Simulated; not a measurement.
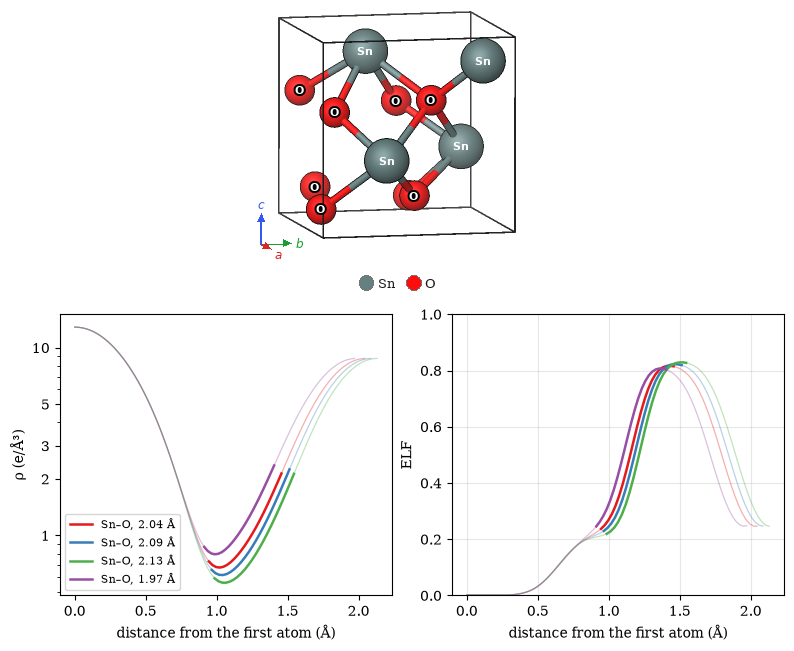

Figure. SnO2. Valence charge density (pseudo) and electron localisation function along straight lines between neighbouring atoms. Thin, pale parts lie inside the atomic spheres. The structure is drawn too.

Space group P1; a point of a scan over the structure, not its minimum; a structure from a database of computed crystals, not necessarily the ambient phase; PAW files of the earlier set (soft_1).

Computed with an electronic-structure code, DFT LDA+D3(BJ), scalar-relativistic, plane waves, PAW.

In a PAW calculation such maps are meaningful between the atoms, not at the nuclei.

Question: What can be read from the curves?

Answer: Sn–O (2.04 Å): the density is about 0.67 e/Å³ at the midpoint; the ELF peaks at about 0.80 in the valence shell of O, 0.6 Å from its nucleus, and is about 0.30 at the midpoint; no shared electron pair shows on this line.
Sn–O (2.09 Å): the density is about 0.62 e/Å³ at the midpoint; the ELF peaks at about 0.80 in the valence shell of O, 0.6 Å from its nucleus, and is about 0.30 at the midpoint: no shared electron pair shows on this line.
Sn–O (2.13 Å): the density is about 0.56 e/Å³ at the midpoint; the ELF peaks at about 0.85 in the valence shell of O, 0.6 Å from its nucleus, and is about 0.25 at the midpoint (no shared electron pair shows on this line).
Sn–O (1.97 Å): ρ is about 0.79 e/Å³ halfway; the ELF peaks at about 0.80 in the valence shell of O, 0.6 Å from its nucleus, and is about 0.30 at the midpoint.

Cost: the LDA+D3(BJ) single point behind this (12 atoms in its input) took 20 s (wall time) on 4 threads of Intel Xeon 6975P-C (Granite Rapids), with a peak memory of 1.1 GiB. Command: `dft run input.yaml --threads 4 --pin off --max-ram 8192MiB --backend cpu --events-out ev --progress --plain --runs-dir out`. The host was shared, and the program was a development build.
